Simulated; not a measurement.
# Formation energy and levels of the self-interstitial N_i (6-fold void) in GaN (P6_3mc), part 2 of 3

Charge states of N_i (6-fold void) in GaN (P6_3mc), set against the band edges. Model: a cell of 72 host atoms with 1 N put in.

Place-levels on r2SCAN runs: charge-transition levels and formation energies with image-charge correction and potential alignment at the atomic sites; PAW set soft_1.

So far: The starting structure; Charge states.

## 3. place-levels, r2SCAN

A charged cell interacts with its images and the background, and its potential has another zero than the host's. place-levels removes the first by a point-charge model, screened by the static dielectric constant since the ions have relaxed around the charge, and the second by comparing potentials at atoms far from the defect.

The host is a run of the defect-free crystal in the same cutoffs, grids and k-points, so that basis and sampling errors cancel in part in the differences. The host is run in a cell of 4 atoms on a matching mesh. Its band edges are searched through the zone by a band path, so the gap is smaller than, or equal to, that on the mesh. Chemical potentials are energies per atom of N (N2 molecule), run with the same functional and cutoff.

Contents of levels.point.yaml:

```yaml
host:
  run: host.point.run
states: [qm3.point.run, qm3_M2.point.run, qm2_M1.point.run, qm1.point.run, qm1_M2.point.run, q0_M1.point.run, qp1.point.run, qp1_M2.point.run]
geometry_from:
  qm3.point.run: qm3.relax.run
  qm3_M2.point.run: qm3_M2.relax.run
  qm2_M1.point.run: qm2_M1.relax.run
  qm1.point.run: qm1.relax.run
  qm1_M2.point.run: qm1_M2.relax.run
  q0_M1.point.run: q0_M1.relax.run
  qp1.point.run: qp1.relax.run
  qp1_M2.point.run: qp1_M2.relax.run
  host.point.run: host.relax.run
chemical_potentials:
  "N":
    energy: -384.814403
    dataset: "<sha256 of the dataset>"
epsilon: [5.83, 5.83, 6.02]
static_epsilon: [10.1, 10.1, 11.19]
vertical:
  - { from: qm3.point.run, to: qm3.point_neutral.run }
  - { from: qm3_M2.point.run, to: qm3_M2.point_neutral.run }
  - { from: qm2_M1.point.run, to: qm2_M1.point_neutral.run }
  - { from: qm1.point.run, to: qm1.point_neutral.run }
  - { from: qm1_M2.point.run, to: qm1_M2.point_neutral.run }
  - { from: qp1.point.run, to: qp1.point_neutral.run }
  - { from: qp1_M2.point.run, to: qp1_M2.point_neutral.run }
```

Started as:

```sh
dft place-levels levels.point.yaml -- --threads 6 --pin off --max-ram 37683MiB
```

Output:

```text
[... repeated set-up lines and file paths are left out, and long positions are rounded to six places ...]
(+1/0) 1.496 eV above the valence edge, 0.856 eV under the conduction edge
(0/-1) 2.097 eV above the valence edge, 0.255 eV under the conduction edge
(-1/-2) 4.864 eV above the valence edge, in the conduction band; not on the lower envelope
(-2/-3) 2.876 eV above the valence edge (+3.165 eV without the band-filling correction), in the conduction band; not on the lower envelope
(-1/-3) 3.870 eV above the valence edge (+4.015 eV without the band-filling correction), in the conduction band: charges between them are lowest nowhere
formation energy of charge +1: +3.338 eV with the Fermi level at the valence edge
formation energy of charge 0: +4.834 eV with the Fermi level at the valence edge
formation energy of charge -1: +6.931 eV with the Fermi level at the valence edge
formation energy of charge -2: +11.795 eV with the Fermi level at the valence edge
formation energy of charge -3: +14.672 eV with the Fermi level at the valence edge
vertical -3 to 0: no energy, since no alignment is typed
  the change from vertical[0].from (qm3.point.run) to vertical[0].to (qm3.point_neutral.run): by its potential at epsilon [5.83, 5.83, 6.02] it stands at 0.627 0.708 0.350, with an rms radius of about 2.6 Å (1.5 1.5 1.5 Å across the planes of the cell's [...]
vertical -3 to 0: no energy, since no alignment is typed
  the change from vertical[1].from (qm3_M2.point.run) to vertical[1].to (qm3_M2.point_neutral.run): by its potential at epsilon [5.83, 5.83, 6.02] it stands at 0.659 0.674 0.295, with an rms radius of about 3.4 Å (1.9 1.9 2.1 Å across the planes of the cell's [...]
vertical -2 to 0: no energy, since no alignment is typed
  the change from vertical[2].from (qm2_M1.point.run) to vertical[2].to (qm2_M1.point_neutral.run): by its potential at epsilon [5.83, 5.83, 6.02] it stands at 0.661 0.674 0.292, with an rms radius of about 2.4 Å (1.4 1.4 1.4 Å across the planes of the cell's [...]
vertical -1 to 0: no energy, since no alignment is typed
  the change from vertical[3].from (qm1.point.run) to vertical[3].to (qm1.point_neutral.run): by its potential at epsilon [5.83, 5.83, 6.02] it stands at 0.786 0.897 0.186, with an rms radius of about 0.8 Å (0.5 0.4 0.5 Å across the planes of the cell's [...]
vertical -1 to 0: no energy, since no alignment is typed
  the change from vertical[4].from (qm1_M2.point.run) to vertical[4].to (qm1_M2.point_neutral.run): by its spins about the atoms it stands at 0.664 0.657 0.305, with an rms radius of about 1.5 Å (0.8 0.4 1.2 Å across the planes of the cell's vectors); [...]
vertical +1 to 0: no energy, since no alignment is typed
  the change from vertical[5].from (qp1.point.run) to vertical[5].to (qp1.point_neutral.run): by its potential at epsilon [5.83, 5.83, 6.02] it stands at 0.799 0.875 0.192, with an rms radius of about 1.3 Å (0.8 0.9 0.2 Å across the planes of the cell's [...]
vertical +1 to 0: no energy, since no alignment is typed
  the change from vertical[6].from (qp1_M2.point.run) to vertical[6].to (qp1_M2.point_neutral.run): by its potential at epsilon [5.83, 5.83, 6.02] it stands at 0.791 0.893 0.178, with an rms radius of about 0.7 Å (0.4 0.6 0.0 Å across the planes of the cell's [...]
  edges by r2scan, gap 2.352 eV; the host is sampled to repeats of 19.10 Å
  the defect's cells are sampled to repeats of 19.10 Å, like sampling
  charge +1: -150741.0207 eV with its correction of +0.316 eV, at epsilon [10.1, 10.1, 11.19], aligned at sites: +0.1061 eV, mean over 32 atomic sites at or beyond 4.77 Å from the defect at [0.7211, 0.7755, 0.3438], with -0.000054 for the charge's moments and [...]
  charge 0: +0.000 eV for its dipole among its images, +0.022 omitted
  charge -1: -150718.4885 eV with its correction of +0.101 eV, at epsilon [10.1, 10.1, 11.19], aligned at sites: +0.1085 eV, mean over 32 atomic sites at or beyond 4.77 Å from the defect at [0.7211, 0.7755, 0.3438], with +0.000303 for the charge's moments and [...]
  charge -2: -150704.1543 eV with its correction of +0.581 eV, at epsilon [10.1, 10.1, 11.19], aligned at sites: +0.1293 eV, mean over 32 atomic sites at or beyond 4.77 Å from the defect at [0.7211, 0.7755, 0.3438], with +0.000000 for the charge's moments and [...]
  charge -3: -150691.5198 eV with its correction of +1.458 eV, at epsilon [10.1, 10.1, 11.19], aligned at sites: +0.1436 eV, mean over 32 atomic sites at or beyond 4.77 Å from the defect at [0.7211, 0.7755, 0.3438], with -0.000367 for the charge's moments and [...]
  charge +1: states[6] (qp1.point.run) stands 0.810 eV higher, with a moment of 0.00 μB against 2.00
  states[6] (qp1.point.run): levels filled in part (TS 0.001 eV): its energy is of no whole electron's
  charge -1: states[4] (qm1_M2.point.run) stands 2.455 eV higher, with a moment of 2.00 μB against 0.00
  charge -3: states[1] (qm3_M2.point.run) stands 1.115 eV higher, with a moment of 2.00 μB against 0.00
  of states[7] (qp1_M2.point.run): stability_check_not_made
  of states[5] (q0_M1.point.run): stability_check_not_made
  of states[2] (qm2_M1.point.run): it parts from the run that its charge is read beside by 2 carriers, of which the mean alone is read, by its potential at epsilon [5.83, 5.83, 6.02], taken for that of held ions (one typed too small widens it): that is [...]
  of states[0] (qm3.point.run): it parts from the run at its places by a charge that spreads by about 1.5 Å along one vector (1.4 Å or more is wide), by its potential at epsilon [5.83, 5.83, 6.02], taken for that of held ions (one typed too small widens it), [...]
  of states[4] (qm1_M2.point.run): its displacements don't fall off away from the defect: farther atoms stand 0.032 Å off the host's places. [...]
  of states[1] (qm3_M2.point.run): it parts from the run at its places by a charge that spreads by about 1.9 Å along one vector (1.4 Å or more is wide), by its potential at epsilon [5.83, 5.83, 6.02], taken for that of held ions (one typed too small widens [...]
  of vertical[0].from (qm3.point.run): its displacements don't fall off away from the defect: farther atoms stand 0.054 Å off the host's places. [...]
  of vertical[0].to (qm3.point_neutral.run): its displacements don't fall off away from the defect: farther atoms stand 0.054 Å off the host's places. [...]
  of vertical[1].from (qm3_M2.point.run): its displacements don't fall off away from the defect: farther atoms stand 0.046 Å off the host's places. [...]
  of vertical[1].to (qm3_M2.point_neutral.run): its displacements don't fall off away from the defect: farther atoms stand 0.046 Å off the host's places. [...]
  of vertical[2].from (qm2_M1.point.run): its displacements don't fall off away from the defect: farther atoms stand 0.046 Å off the host's places. [...]
  of vertical[2].to (qm2_M1.point_neutral.run): its displacements don't fall off away from the defect: farther atoms stand 0.046 Å off the host's places. [...]
  of vertical[3].to (qm1.point_neutral.run): stability_check_not_made
  of vertical[4].from (qm1_M2.point.run): its displacements don't fall off away from the defect: farther atoms stand 0.032 Å off the host's places. [...]
  of vertical[4].to (qm1_M2.point_neutral.run): its displacements don't fall off away from the defect: farther atoms stand 0.032 Å off the host's places. [...]
  vertical[5].from (qp1.point.run): levels filled in part (TS 0.001 eV): its energy is of no whole electron's
  of vertical[5].to (qp1.point_neutral.run): stability_check_not_made
  of vertical[6].from (qp1_M2.point.run): stability_check_not_made
  of vertical[6].to (qp1_M2.point_neutral.run): it set out from the moments of a save, which an earlier run chose (saved_moments_taken); stability_check_not_made
```

Wall time 0.98 s (6 threads of AMD EPYC 7R13 (Zen 3), shared host).

Under r2SCAN the gap is 2.35 eV, (+1/0) 1.50, (0/−1) 2.10, (−1/−2) 4.86 (outside the gap), (−2/−3) 2.88 (outside the gap) (with band filling) eV.

Levels between the charges placed, in eV above the valence top:

```
        gap (eV)  (+1/0)  (0/−1)  (−1/−2)  (−2/−3)
r2SCAN      2.35    1.50    2.10     4.86     2.88
```

Corrections by state:

```
charge  moment (μB)  image terms and alignment (eV)  band filling (eV)                                  ε used  over the lowest of its charge, as the program ranks them, band filling apart (eV)
    +1          2.0                           0.316                  -  principal values (10.10, 10.10, 11.19)                                                                              0.000
     0          1.0                           0.000                  -                                       -                                                                              0.000
    −1          0.0                           0.101                  -  principal values (10.10, 10.10, 11.19)                                                                              0.000
    −2          1.0                           0.581                  -  principal values (10.10, 10.10, 11.19)                                                                              0.000
    −3          0.0                           1.458             -0.288  principal values (10.10, 10.10, 11.19)                                                                              0.000
    +1          0.0                           0.309                  -  principal values (10.10, 10.10, 11.19)                                                                              0.810
    −1          2.0                           0.092                  -  principal values (10.10, 10.10, 11.19)                                                                              2.455
    −3          2.0                           1.213                  -  principal values (10.10, 10.10, 11.19)                                                                              1.115
```

The charged structures listed were also run neutral, and place-levels reads from each pair, by the potential or the spins, how wide the charge is by which they differ; that can be the carrier of either run.

```
charge  rms radius (Å)  spread where it is widest against the cell (Å)  wide from (Å)  reading
    +1             0.7                                            0.59           1.43   narrow
    −1             0.8                                            0.49           1.43   narrow
    −2             2.4                                            1.42           1.43   narrow
    −3             2.6                                            1.49           1.43     wide
```

The neutral runs of these pairs need not share the spin of the lowest neutral state, and very wide values only mean spread over the cell.

From the program's caveats on the states, each cut to its opening words:

- charge +1 (2 μB), 0 (1 μB), −2 (1 μB), −1 (2 μB), −3 (2 μB): flagged: stability check not made
- charge −2 (1 μB): it parts from the run that its charge is read beside by 2 carriers, of which the mean alone is read, by its potential at epsilon [5.83, 5.83, 6.02], taken for [...]
- charge −2 (1 μB), −3 (2 μB): its displacements don't fall off away from the defect: farther atoms stand 0.046 Å off the host's places
- charge −3: it parts from the run at its places by a charge that spreads by about 1.5 Å along one vector (1.4 Å or more is wide), by its potential at epsilon [5.83, 5.83, [...]
- charge −3: a band-filling correction moves a carrier to the host's band edge, which changes its energy by -0.288 eV
- charge −3: the far atoms show a dipole or second moment of the defect's charge, for which the correction takes or leaves out 0.066 eV: further moments aren't read, and [...]
- charge −3: its displacements don't fall off away from the defect: farther atoms stand 0.054 Å off the host's places
- charge −1 (2 μB): its displacements don't fall off away from the defect: farther atoms stand 0.032 Å off the host's places
- charge −3 (2 μB): it parts from the run at its places by a charge that spreads by about 1.9 Å along one vector (1.4 Å or more is wide), by its potential at epsilon [5.83, 5.83, [...]
- charge −3 (2 μB): its moments are held at its close (magnetization.spin_locking), by a field of 0.530 eV a Bohr magneton, and its energy and levels are of the state that this [...]

The host's formation energy from the elements is -0.653 eV per atom; it sets how far the chemical potentials can move.

Limit set by the element alone; other compounds of these elements are not counted. Chemical potentials from the elements' reference states: Ga 0.00 eV, N -1.31 eV. Formation energies (Ga-rich), with the Fermi level at the valence top and at the conduction bottom (gap 2.35 eV):

```
charge  at valence top (eV)  at conduction bottom (eV)  correction included (eV)
    +1                 4.64                       7.00                      0.32
     0                 6.14                       6.14                      0.00
    −1                 8.24                       5.89                      0.10
    −2                13.10                       8.40                      0.58
    −3                15.98                       8.92                      1.17
```

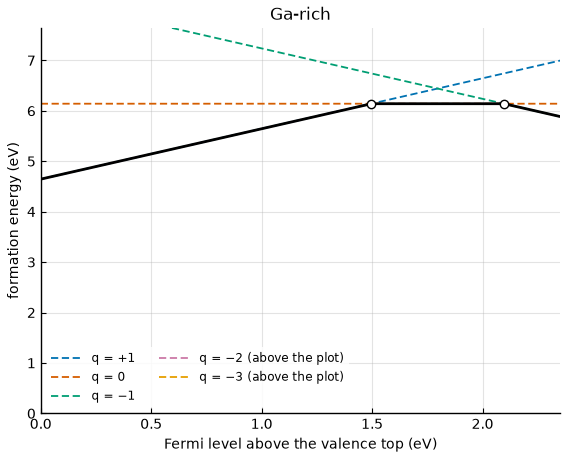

Formation energy against Fermi level; the thick line follows the lowest charge state and circles mark the transition levels.

Limit set by the element alone; other compounds of these elements are not counted. Chemical potentials from the elements' reference states: N 0.00 eV, Ga -1.31 eV. Formation energy by charge state (N-rich; gap 2.35 eV):

```
charge  at valence top (eV)  at conduction bottom (eV)  correction included (eV)
    +1                 3.34                       5.69                      0.32
     0                 4.83                       4.83                      0.00
    −1                 6.93                       4.58                      0.10
    −2                11.80                       7.09                      0.58
    −3                14.67                       7.62                      1.17
```

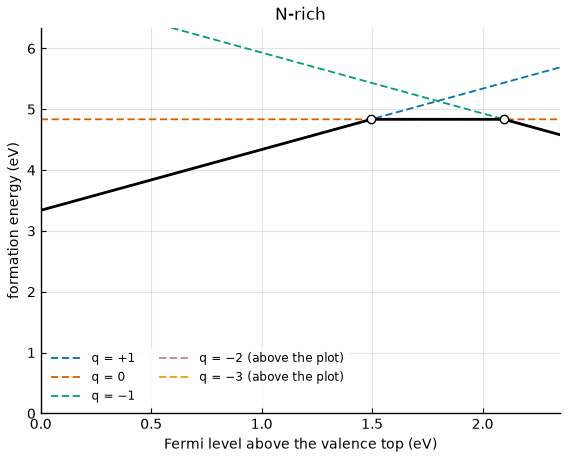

Formation energy against Fermi level; the thick line follows the lowest charge state and circles mark the transition levels.

## 4. Effect of the sampling

The relaxations' own energies give the levels at their sampling, for comparison.

Contents of levels.relax_mesh.yaml:

```yaml
host:
  run: host.relax.run
states: [qm3.relax.run, qm3_M2.relax.run, qm2_M1.relax.run, qm1.relax.run, qm1_M2.relax.run, q0_M1.relax.run, qp1.relax.run, qp1_M2.relax.run]
chemical_potentials:
  "N":
    energy: -384.814403
    dataset: "<sha256 of the dataset>"
```

Started as:

```sh
dft place-levels levels.relax_mesh.yaml -- --threads 6 --pin off --max-ram 37683MiB
```

Output:

```text
(+1/0) 1.552 eV above the valence edge, 0.808 eV under the conduction edge
(0/-1) 2.177 eV above the valence edge, 0.183 eV under the conduction edge
(-1/-2) 4.756 eV above the valence edge, in the conduction band; not on the lower envelope
[...]
formation energy of charge +1: +3.405 eV with the Fermi level at the valence edge
formation energy of charge 0: +4.957 eV with the Fermi level at the valence edge
formation energy of charge -1: +7.134 eV with the Fermi level at the valence edge
formation energy of charge -2: +11.890 eV with the Fermi level at the valence edge
formation energy of charge -3: +14.764 eV with the Fermi level at the valence edge
  edges by r2scan, gap 2.361 eV; the host is sampled to repeats of 14.10 Å
[... the lines on each state left out ...]
```

Elapsed: 0.25 s, on 6 threads.

Levels between neighbouring charges, in eV above the valence top:

```
                        gap (eV)  (+1/0)  (0/−1)  (−1/−2)  (−2/−3)
one point at (¼, ¼, ¼)      2.36    1.55    2.18     4.76     2.87
  a 2×2×2 shifted mesh      2.35    1.50    2.10     4.86     2.88
```

Going from one point at (¼, ¼, ¼) to a 2×2×2 shifted mesh moves the levels that carry no band-filling term by up to 0.11 eV and formation energies against the elements by up to 0.20 eV; band-filling terms, which differ between samplings, are in these energies.

[end of part 2 of 3]

[Logs are printed without paths, hosts, clocks, repeated set-up lines and the standing remarks that a program may print on its own settings, such as how far it seeks lower states.]

[Hosts, paths, dates, database ids (printed as entryN), source tags and the programs' standing remarks are cut or masked in the printed files.]

[Where a table of states has a column of steps, it counts the stored structures, which are thinned; the runs took as many ionic steps or more.]

[A defect's name tells the site on which it was built; relaxed atoms can leave that site.]

[For some hosts the program warned that the k-mesh of the response run may be too coarse for force constants and the static dielectric constant; such warnings are not shown here.]
